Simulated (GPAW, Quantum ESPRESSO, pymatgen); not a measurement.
# Ta: a ladder of relaxations against experiment, part 2 of 2

The experiment: a structure determination of Ta (doi:10.1016/0036-9748(77)90141-7, 1977; from the Crystallography Open Database) gives coordinates of symmetry Im-3m and, in the standard setting, a = 3.3026 Å; the temperature isn't stated. Of 1 other database entry left by a screen for date, conditions and known doubts (one for each paper, copies merged, outliers from papers on other subjects dropped), 1 agrees within 0.3 % on the edges; its volume differs by +0.3 %. The database also has entries of this formula in P-42_1m, P-4 and Fm-3m, which weren't examined. The calculations give a static lattice, without the thermal and zero-point expansion that the measured cell holds, so a cell somewhat smaller than measured can be the better one. The base settings aren't converged: a higher cutoff moves the PBE volume by +0.9 %. How near does each level of theory come, and at what cost?

Plane-wave DFT relaxations.

So far, conv a (Å): step 2 (PBE, the base run (Quantum ESPRESSO, GBRV 1.5 ultrasoft)) 3.31; step 3 (PBEsol GBRV ultrasoft, pseudo files Ta: ta_pbesol_v1.uspp.F.UPF) 3.27; step 4 (LDA GBRV ultrasoft, pseudo files Ta: ta_lda_v1.uspp.F.UPF) 3.25.

### 6. rVV10

Level of this step: DFT, rVV10, plane waves, GBRV 1.5 ultrasoft potentials, scalar-relativistic, no spin, cell and ions relaxed at zero pressure, no thermal or zero-point expansion (Quantum ESPRESSO).

rVV10 joins a stiff exchange to a nonlocal correlation term; it runs on the PBE potentials.

Input file pw.in:

```
&control
  calculation = 'vc-relax'
  pseudo_dir = './'
  outdir = './tmp'
  disk_io = 'none'
  tstress = .true.
  tprnfor = .true.
  forc_conv_thr = 3.89e-04
  etot_conv_thr = 1.0e-4
  nstep = 60
/
&system
  ibrav = 0
  nat = 1
  ntyp = 1
  ecutwfc = 40
  ecutrho = 240
  occupations = 'smearing'
  smearing = 'fd'
  degauss = 0.00367
  input_dft = 'rvv10'
/
&electrons
  conv_thr = 5.0e-09
  mixing_beta = 0.4
  electron_maxstep = 120
/
&ions
/
&cell
  press_conv_thr = 0.15
/
ATOMIC_SPECIES
  Ta 180.948 ta_pbe_v1.uspp.F.UPF
CELL_PARAMETERS angstrom
  -1.65128000 1.65128000 1.65128000
  1.65128000 -1.65128000 1.65128000
  1.65128000 1.65128000 -1.65128000
ATOMIC_POSITIONS crystal
  Ta 0.00000000 0.00000000 0.00000000
K_POINTS automatic
  14 14 14 0 0 0
```

Launch:

```
$ OMP_NUM_THREADS=1 mpirun -n 4 pw.x -nk 4 -in pw.in > pw.x.log
```

The log of the run:

```text
[banner, memory and clock lines left out]
Program PWSCF v.7.5 starts

          URL

     IMPORTANT: XC functional enforced from input :
     Exchange-correlation= RVV10
                           (   1   4  13   4  26   0   0)
     Any further DFT definition will be discarded
     Please, verify this is what you really want

     Message from routine setup:
     using ibrav=0 with symmetry is DISCOURAGED, use correct ibrav instead

     G-vector sticks info
[...]
Computing stress (Cartesian axis) and pressure

     negative rho (up, down):  1.014E-01 0.000E+00
          total   stress  (Ry/bohr**3)                   (kbar)     P=        0.58
[...]
0.00000000   0.00000391   0.00000000            0.00        0.58        0.00
   0.00000000   0.00000000   0.00000391            0.00        0.00        0.58

     Message from routine punch:
     Nothing written, as per user request (disk_io='none')

     [... timings left out ...]
[key lines of the parts left out:]
!    total energy              =    -142.01736011 Ry
the Fermi energy is    18.4021 ev
convergence has been achieved in   9 iterations
```

Elapsed: 10 s, on 4 MPI ranks of Arm Neoverse V2, shared host; peak memory 0.27 GiB; 41 s of CPU time.

Conventional cell: a = 3.3211 Å (+0.56 %); volume 18.315 Å³ an atom.

rVV10: volume error +1.7 %, against +0.5 % for PBE; the edges move by 0.40 % at most.

### 7. rev-vdW-DF2

rev-vdW-DF2 pairs the second vdW-DF kernel with a softer exchange; it runs on the PBE potentials.

pw.in, as its differences from that of step 6:

```diff
@@ -20,3 +20,3 @@
   degauss = 0.00367
-  input_dft = 'rvv10'
+  input_dft = 'vdw-df2-b86r'
 /
```

The log of the run:

```text
[banner, memory and clock lines left out]
Program PWSCF v.7.5 starts

          URL

     IMPORTANT: XC functional enforced from input :
     Exchange-correlation= VDW-DF2-B86R
                           (   1   4  26   0   2   0   0)
     Any further DFT definition will be discarded
     Please, verify this is what you really want

     Message from routine setup:
     using ibrav=0 with symmetry is DISCOURAGED, use correct ibrav instead

[...]
-0.00000000  -0.00000000  -0.00000504           -0.00       -0.00       -0.74

     Message from routine punch:
     Nothing written, as per user request (disk_io='none')

     [... timings left out ...]
Note: The following floating-point exceptions are signalling: IEEE_UNDERFLOW_FLAG
Note: The following floating-point exceptions are signalling: IEEE_UNDERFLOW_FLAG
Note: The following floating-point exceptions are signalling: IEEE_UNDERFLOW_FLAG
Note: The following floating-point exceptions are signalling: IEEE_UNDERFLOW_FLAG
[key lines of the parts left out:]
!    total energy              =    -141.89658448 Ry
the Fermi energy is    18.7966 ev
convergence has been achieved in   9 iterations
```

The job ended after 23 s (4 MPI ranks; peak memory 0.27 GiB; 90 s of CPU time).

Conventional cell: a = 3.2868 Å (-0.48 %); volume 17.753 Å³ an atom.

rev-vdW-DF2: volume error -1.4 %, against +0.5 % for PBE; the edges move by 0.64 % at most.

### 8. PBE (QE, PseudoDojo)

Quantum ESPRESSO runs PBE again with another set of potentials, PseudoDojo 0.4.1 norm-conserving, and a cutoff of 1143 eV that wasn't tested.

pw.in, as its differences from that of step 7:

```diff
@@ -15,4 +15,4 @@
   ntyp = 1
-  ecutwfc = 40
-  ecutrho = 240
+  ecutwfc = 84
+  ecutrho = 336
   occupations = 'smearing'
@@ -20,3 +20,2 @@
   degauss = 0.00367
-  input_dft = 'vdw-df2-b86r'
 /
@@ -33,3 +32,3 @@
 ATOMIC_SPECIES
-  Ta 180.948 ta_pbe_v1.uspp.F.UPF
+  Ta 180.948 Ta.upf
 CELL_PARAMETERS angstrom
```

The log of the run:

```text
[banner, memory and clock lines left out]
Program PWSCF v.7.5 starts

          URL

     Message from routine setup:
     using ibrav=0 with symmetry is DISCOURAGED, use correct ibrav instead

     G-vector sticks info

     bravais-lattice index     =            0
     lattice parameter (alat)  =       5.4048  a.u.
     unit-cell volume          =     121.5399 (a.u.)^3
     number of atoms/cell      =            1
[...]
Total force =     0.000000     Total SCF correction =     0.000000

     Computing stress (Cartesian axis) and pressure

          total   stress  (Ry/bohr**3)                   (kbar)     P=       -0.08
[...]
-0.00000000  -0.00000053  -0.00000000           -0.00       -0.08       -0.00
  -0.00000000  -0.00000000  -0.00000053           -0.00       -0.00       -0.08

     Message from routine punch:
     Nothing written, as per user request (disk_io='none')

     [... timings left out ...]
[key lines of the parts left out:]
!    total energy              =    -130.20807903 Ry
the Fermi energy is    18.1515 ev
convergence has been achieved in   8 iterations
```

The job ended after 13 s (4 MPI ranks; peak memory 0.21 GiB; 50 s of CPU time).

Conventional cell: a = 3.3188 Å (+0.49 %); volume 18.276 Å³ an atom.

PBE (QE, PseudoDojo): volume error +1.5 %, against +0.5 % for PBE; the edges move by 0.33 % at most; the base run's own cutoff isn't converged, which accounts for much of it.

### 9. PBE-D3(BJ)

A dispersion term is added to PBE, to see how much it pulls the cell in.

pw.in, as its differences from that of step 8:

```diff
@@ -15,4 +15,4 @@
   ntyp = 1
-  ecutwfc = 84
-  ecutrho = 336
+  ecutwfc = 40
+  ecutrho = 240
   occupations = 'smearing'
@@ -20,2 +20,5 @@
   degauss = 0.00367
+  vdw_corr = 'dft-d3'
+  dftd3_version = 4
+  dftd3_threebody = .false.
 /
@@ -32,3 +35,3 @@
 ATOMIC_SPECIES
-  Ta 180.948 Ta.upf
+  Ta 180.948 ta_pbe_v1.uspp.F.UPF
 CELL_PARAMETERS angstrom
```

The log of the run:

```text
[banner, memory and clock lines left out]
Program PWSCF v.7.5 starts

          URL

     Message from routine setup:
     using ibrav=0 with symmetry is DISCOURAGED, use correct ibrav instead

     G-vector sticks info

     bravais-lattice index     =            0
     lattice parameter (alat)  =       5.4048  a.u.
     unit-cell volume          =     121.5399 (a.u.)^3
     number of atoms/cell      =            1
[...]
-0.00000000  -0.00000000  -0.00000726           -0.00       -0.00       -1.07

     Message from routine punch:
     Nothing written, as per user request (disk_io='none')

     [... timings left out ...]
Note: The following floating-point exceptions are signalling: IEEE_UNDERFLOW_FLAG
Note: The following floating-point exceptions are signalling: IEEE_UNDERFLOW_FLAG
Note: The following floating-point exceptions are signalling: IEEE_UNDERFLOW_FLAG
Note: The following floating-point exceptions are signalling: IEEE_UNDERFLOW_FLAG
[key lines of the parts left out:]
!    total energy              =    -141.92870152 Ry
the Fermi energy is    19.1211 ev
convergence has been achieved in  10 iterations
```

Wall time 9 s (4 MPI ranks); peak memory 0.26 GiB; 36 s of CPU time.

Conventional cell: a = 3.2764 Å (-0.79 %); volume 17.585 Å³ an atom.

PBE-D3(BJ): volume error -2.4 %, against +0.5 % for PBE; the edges move by 0.95 % at most.

### 10. Side by side

```csv
run,Δa (%),ΔV (%),wall time
PBE,+0.16,+0.5,7.8 s
PBEsol,-0.91,-2.7,8.6 s
LDA,-1.69,-5.0,8.8 s
rVV10,+0.56,+1.7,10 s
rev-vdW-DF2,-0.48,-1.4,23 s
"PBE (QE, PseudoDojo)",+0.49,+1.5,13 s
PBE-D3(BJ),-0.79,-2.4,9 s
```

Quantum ESPRESSO times are on 4 MPI ranks of Arm Neoverse V2, shared host.

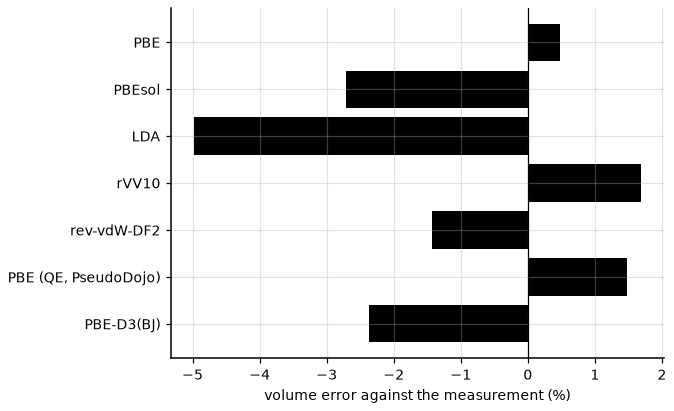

Volume error of each run; bars to the left are cells smaller than measured.

### 11. Outcome

| Property | Result |
| --- | --- |
| measured volume | 18.011 Å³ an atom |
| range over the levels shown, base settings | -5.0 to +1.7 % |
| a, PBE | 3.3078 Å (measured 3.3026 Å) |

Among the levels shown here at base settings, second runs of a level in another program or with other potentials apart, nearest the measured volume is PBE (+0.5 %) and furthest LDA (-5.0 %). Thermal and zero-point motion add to the measured volume, from a few tenths of a percent in stiff or open networks to a few percent in soft salts, soft metals and crystals of the lightest elements, and a static lattice lacks it, so the fair target lies somewhat below the measured value, by an amount that wasn't calculated. The other entries differ from the reference by up to 0.3 % in volume. The order among levels that lie close together is therefore not settled, and convergence was looked at for the base level at most. LDA and PBE bracket the measured volume, as they mostly do. Dispersion changes the volume by -2.8 points in PBE-D3(BJ). PBE (QE, PseudoDojo) lands +1.0 points from the PBE run with GBRV potentials; the base run's own cutoff isn't converged, which accounts for much of it. A further PBE run with a higher cutoff moved an edge by 0.29 % and the volume by +0.9 %, so the base settings aren't converged to better than that, and agreement or rank within it isn't safe. No run shown here has spin-orbit coupling, which can matter for elements this heavy. Among the Quantum ESPRESSO levels shown, wall times run from 7.8 s (PBE) to 23 s (rev-vdW-DF2); they depend on the number of relaxation steps and on a shared host as well as on the functional. The series held 11 more runs that this account leaves out, of which 2 used unsound settings on purpose. Further levels at base settings are among them, so «nearest», «furthest» and the ranges hold for the levels shown alone.

[Logs are printed without paths, hosts, clocks, repeated set-up lines and the standing remarks that a program may print on its own settings, such as how far it seeks lower states.]

[Hosts, paths, dates, database ids (printed as entryN), source tags and the programs' standing remarks are cut or masked in the printed files.]

[Quantum ESPRESSO's closing line is left out.]
